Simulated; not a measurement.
# GaH₅InNO: one molecule under many settings, part 2 of 2

Gaussian basis; the settings change from run to run. The steps go on from the part before.

### Step 7. B2GP-PLYP/def2-SVPD

Options: charge +1, multiplicity 2, atoms shaken by 0.15 Å, the search for lower states set to full.

Input file in.yaml:

```yaml
crystal:
  periodic: [false, false, false]
  atoms:
    - {symbol: O, position_ang: [-0.282713, 1.614061, -2.237016]}
    - {symbol: Ga, position_ang: [0.106553, 1.101099, -0.744995]}
    - {symbol: N, position_ang: [-0.033832, -0.755048, -0.140186]}
    - {symbol: In, position_ang: [0.558595, -1.512355, 1.756348]}
    - {symbol: H, position_ang: [-0.287502, 2.408932, -2.828635]}
    - {symbol: H, position_ang: [-0.327699, 1.990092, 0.489711]}
    - {symbol: H, position_ang: [0.327846, -1.159764, -1.150198]}
    - {symbol: H, position_ang: [0.869923, -3.440892, 1.553361]}
    - {symbol: H, position_ang: [0.188077, -0.330431, 2.955802]}
basis:
  gaussian: {orbitals: def2-SVPD}
total_charge: 1
magnetization: {spin_polarized: true, initial_magnetization: 1}
hamiltonian: {xc: {name: B2GP-PLYP}}
scf: {lower_state_search: full}
```

The run is started by

```bash
$ dft run in.yaml --threads 4 --pin off --events-out ev --progress --plain --max-ram 10444MiB
```

Output, cut to the lines that bear on the results:

```text
Functional definition: B2GP-PLYP
  name "B2GP-PLYP"
  cite "Karton, Tarnopolsky, Lamère, Schatz & Martin, J. Phys. Chem. A 112, 12868 (2008) doi:10.1021/jp801805p"
  cite "Becke, Phys. Rev. A 38, 3098 (1988) doi:10.1103/PhysRevA.38.3098"
  cite "Lee, Yang & Parr, Phys. Rev. B 37, 785 (1988) doi:10.1103/PhysRevB.37.785"
[...]
1599 factors; integrals over basis functions are off by at most 1.3e-3 eV
[...]
mean field -61116.63094997 eV, -2245.9947610711 hartree, gradient 2.8e-6 eV, S^2 0.757346; 7 other end points of the search recorded, 0 dependent functions left out
15 core orbitals not correlated: weight in the atoms' cores, before any rotation towards them, 1.000 or more for the frozen orbitals, at most 0.000 for the correlated occupied ones
reference -61116.63110304 eV, -2245.9947666962 hartree; 21, 20 occupied and 117, 118 virtual orbitals, 1599 factors
second order -20.78092323 eV of doubles, -0.00000000 eV of singles
Total energy: -61124.11223540 eV, -2246.2696932397 hartree
```

Wall time 31 s (4 threads of Arm Neoverse V1, shared host); peak memory 0.81 GiB.

⟨S²⟩ 0.757.

### Step 8. wB97X-V/def2-mTZVPP

Input file in.yaml:

```yaml
crystal:
  periodic: [false, false, false]
  atoms:
    - {symbol: O, position_ang: [-0.277735, 1.447191, -2.341301]}
    - {symbol: Ga, position_ang: [-0.196149, 1.106657, -0.582405]}
    - {symbol: N, position_ang: [0.104067, -0.641236, -0.182026]}
    - {symbol: In, position_ang: [0.285456, -1.547588, 1.624344]}
    - {symbol: H, position_ang: [-0.435887, 2.368877, -2.552002]}
    - {symbol: H, position_ang: [-0.371644, 2.234155, 0.477057]}
    - {symbol: H, position_ang: [0.194003, -1.241402, -0.992035]}
    - {symbol: H, position_ang: [0.572018, -3.236788, 1.585713]}
    - {symbol: H, position_ang: [0.125881, -0.489875, 2.962656]}
basis:
  gaussian: {orbitals: def2-mTZVPP}
hamiltonian: {xc: {name: wB97X-V}}
```

Launched as before.

Output, cut to the lines that bear on the results:

```text
Functional definition: wB97X-V
  name "wB97X-V"
  cite "Mardirossian & Head-Gordon, Phys. Chem. Chem. Phys. 16, 9904 (2014) doi:10.1039/C3CP54374A"
  cite "Becke, J. Chem. Phys. 107, 8554 (1997) doi:10.1063/1.475007"
  cite "Vydrov & Van Voorhis, J. Chem. Phys. 133, 244103 (2010) doi:10.1063/1.3521275"
[...]
      + integral(e_c_pw_opposite_spin*poly(b97_u_opposite, cos0, cos1)) + vv10(b, c)
1410 factors; their error is unknown
345 factors; integrals over basis functions are off by at most 1.0e-5 eV
[...]
mean field -61166.05049735 eV, -2247.8108959396 hartree, gradient 2.3e-5 eV, S^2 0.000000; 0 other end points of the search recorded, 0 dependent functions left out
reference -61166.05049404 eV, -2247.8108958180 hartree; 36, 36 occupied and 109, 109 virtual orbitals, 1410 factors
Total energy: -61166.05049404 eV, -2247.8108958180 hartree
```

Wall time 6 s (4 threads of Arm Neoverse V1, shared host).

### Step 9. B97M-V/x2c-TZVPPall

Options: atoms shaken by 0.03 Å.

Input file in.yaml:

```yaml
crystal:
  periodic: [false, false, false]
  atoms:
    - {symbol: O, position_ang: [-0.288740, 1.436558, -2.350456]}
    - {symbol: Ga, position_ang: [-0.246009, 1.078646, -0.650197]}
    - {symbol: N, position_ang: [0.118824, -0.632389, -0.159581]}
    - {symbol: In, position_ang: [0.278893, -1.539780, 1.663753]}
    - {symbol: H, position_ang: [-0.481992, 2.417602, -2.579029]}
    - {symbol: H, position_ang: [-0.373495, 2.259356, 0.474360]}
    - {symbol: H, position_ang: [0.212395, -1.244404, -0.940724]}
    - {symbol: H, position_ang: [0.539219, -3.241395, 1.602756]}
    - {symbol: H, position_ang: [0.122417, -0.503799, 3.062705]}
basis:
  gaussian: {orbitals: x2c-TZVPPall}
hamiltonian: {xc: {name: B97M-V}}
```

The command is unchanged.

Output, cut to the lines that bear on the results:

```text
Functional definition: B97M-V
  name "B97M-V"
  cite "Mardirossian & Head-Gordon, J. Chem. Phys. 142, 074111 (2015) doi:10.1063/1.4907719"
  cite "Becke, J. Chem. Phys. 107, 8554 (1997) doi:10.1063/1.475007"
  cite "Vydrov & Van Voorhis, J. Chem. Phys. 133, 244103 (2010) doi:10.1063/1.3521275"
  # Of w^i u^j: cxij and so on, Table III.
[...]
  gx(w, u) = cx00 + cx01*u + cx02*u^2 + (cx10 + cx11*u)*w
  gss(w, u) = css00 + css02*u^2 + css10*w + (css32*w^3 + css42*w^4)*u^2
  gos(w, u) = cos00 + cos01*u + cos03*u^3 + cos10*w + cos32*w^3*u^2
[...]
      + integral(e_c_pw_mod_opposite_spin*gos(b97_w_opposite, b97_u_opposite)) + vv10(b, c)
1516 factors; their error is unknown
[...]
mean field -216509.32015836 eV, -7956.5707605317 hartree, gradient 2.8e-5 eV, S^2 0.000000; 0 other end points of the search recorded, 0 dependent functions left out
reference -216509.32023298 eV, -7956.5707632739 hartree; 50, 50 occupied and 190, 190 virtual orbitals, 1516 factors
Total energy: -216509.32023298 eV, -7956.5707632739 hartree
Relativity: scalar
```

Run time: 13 s. Hardware: 4 threads of Arm Neoverse V1, shared host.

### Step 10. LC-wPBE/STO-3G

Options: multiplicity 3, high accuracy.

Input file in.yaml:

```yaml
crystal:
  periodic: [false, false, false]
  atoms:
    - {symbol: O, position_ang: [-0.277735, 1.447191, -2.341301]}
    - {symbol: Ga, position_ang: [-0.196149, 1.106657, -0.582405]}
    - {symbol: N, position_ang: [0.104067, -0.641236, -0.182026]}
    - {symbol: In, position_ang: [0.285456, -1.547588, 1.624344]}
    - {symbol: H, position_ang: [-0.435887, 2.368877, -2.552002]}
    - {symbol: H, position_ang: [-0.371644, 2.234155, 0.477057]}
    - {symbol: H, position_ang: [0.194003, -1.241402, -0.992035]}
    - {symbol: H, position_ang: [0.572018, -3.236788, 1.585713]}
    - {symbol: H, position_ang: [0.125881, -0.489875, 2.962656]}
basis:
  gaussian: {orbitals: STO-3G}
magnetization: {spin_polarized: true, initial_magnetization: 2}
hamiltonian: {xc: {name: LC-wPBE}}
accuracy: high
output: {forces: true}
```

The command is unchanged.

Output, cut to the lines that bear on the results:

```text
Functional definition: LC-wPBE
  name "LC-wPBE"
  cite "Vydrov & Scuseria, J. Chem. Phys. 125, 234109 (2006) doi:10.1063/1.2409292"
  cite "Heyd & Scuseria, J. Chem. Phys. 120, 7274 (2004) doi:10.1063/1.1668634"
  cite "Ernzerhof & Perdew, J. Chem. Phys. 109, 3313 (1998) doi:10.1063/1.476928"
  cite "Perdew, Burke & Ernzerhof, Phys. Rev. Lett. 77, 3865 (1996) doi:10.1103/PhysRevLett.77.3865"
  parent pbe
[...]
1108 factors; integrals over basis functions are off by at most 3.5e-8 eV
335 factors; integrals over basis functions are off by at most 1.3e-9 eV
[...]
mean field -209999.31245193 eV, -7717.3323899621 hartree, gradient 9.3e-8 eV, S^2 2.004350; 12 other end points of the search recorded, 0 dependent functions left out
[...]
reference -209999.31245193 eV, -7717.3323899621 hartree; 51, 49 occupied and 9, 11 virtual orbitals, 1108 factors
Total energy: -209999.31245193 eV, -7717.3323899621 hartree
Atom 0 at    -0.277735     1.447191    -2.341301 Å, force     0.773600    -3.646674     1.635192 eV/Å
Atom 1 at    -0.196149     1.106657    -0.582405 Å, force     0.043426    -0.435914     0.826849 eV/Å
Atom 2 at     0.104067    -0.641236    -0.182026 Å, force    -0.242892     2.264098     2.738784 eV/Å
Atom 3 at     0.285456    -1.547588     1.624344 Å, force    -0.051143     0.432768    -0.544972 eV/Å
Atom 4 at    -0.435887     2.368877    -2.552002 Å, force    -0.567549     2.944741    -0.194682 eV/Å
Atom 5 at    -0.371644     2.234155     0.477057 Å, force     0.244465    -1.702455    -1.506429 eV/Å
Atom 6 at     0.194003    -1.241402    -0.992035 Å, force    -0.018864    -0.708836    -1.203649 eV/Å
Atom 7 at     0.572018    -3.236788     1.585713 Å, force    -0.376897     2.186027    -0.029035 eV/Å
Atom 8 at     0.125881    -0.489875     2.962656 Å, force     0.195854    -1.333755    -1.722059 eV/Å
Dipole moment:     0.021669    -0.156998     0.038578 e Å
```

Wall time 25 s (4 threads of Arm Neoverse V1, shared host).

Largest force 4.071 eV/Å, dipole 0.78 D, ⟨S²⟩ 2.004.

### Step 11. The runs in one table

```
              level  charge  multiplicity  geometry  functions  energy (eV)   time
        BLYP/STO-3G       0             1    shaken         60  -210020.722  1.5 s
r2SCAN/x2c-TZVPPall       0             1   relaxed        240  -216548.621    7 s
   wB97/def2-mTZVPP       0             1    scaled        145   -61176.568  3.6 s
   B3LYP/def2-TZVPP       0             1   relaxed        230   -61176.600  4.6 s
    B2PLYP/def2-SVP       1             2   relaxed        111   -61131.393   15 s
B2GP-PLYP/def2-SVPD       1             2    shaken        153   -61124.112   31 s
wB97X-V/def2-mTZVPP       0             1   relaxed        145   -61166.050    6 s
B97M-V/x2c-TZVPPall       0             1    shaken        240  -216509.320   13 s
     LC-wPBE/STO-3G       0             3   relaxed         60  -209999.312   25 s
```

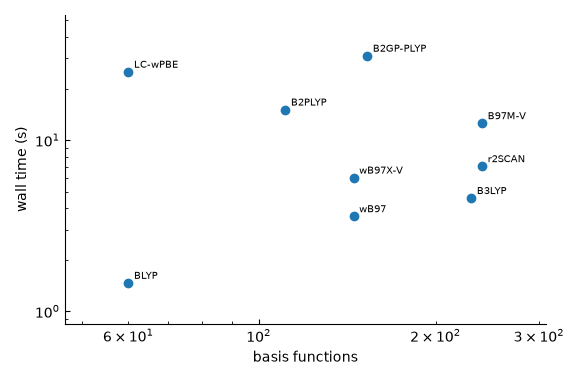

Wall time against the number of basis functions (shared host).

### Step 12. Results

This closing draws on all 2 parts.

| quantity | value |
| --- | --- |
| runs | 9 |
| quickest | BLYP/STO-3G, 1.5 s |
| slowest | B2GP-PLYP/def2-SVPD, 31 s |
| spread of total energies, same state and geometry | 155382.6 eV |

In words: B2GP-PLYP/def2-SVPD took 21 times as long as BLYP/STO-3G. The jobs differ in tasks and options as well as level. The totals spread over 155383 eV; they can't be compared across methods or bases. Some of these runs are scalar-relativistic and others not, which shifts the totals of all-electron atoms past neon by eV; core potentials, where a basis has them, take the core out of the total altogether. At the PBE0-D4/def2-TZVP geometry and in the same state, runs without warnings or point charges leave forces up to 0.31 eV/Å (B3LYP/def2-TZVPP), against 2.1 eV/Å where the atoms were moved.
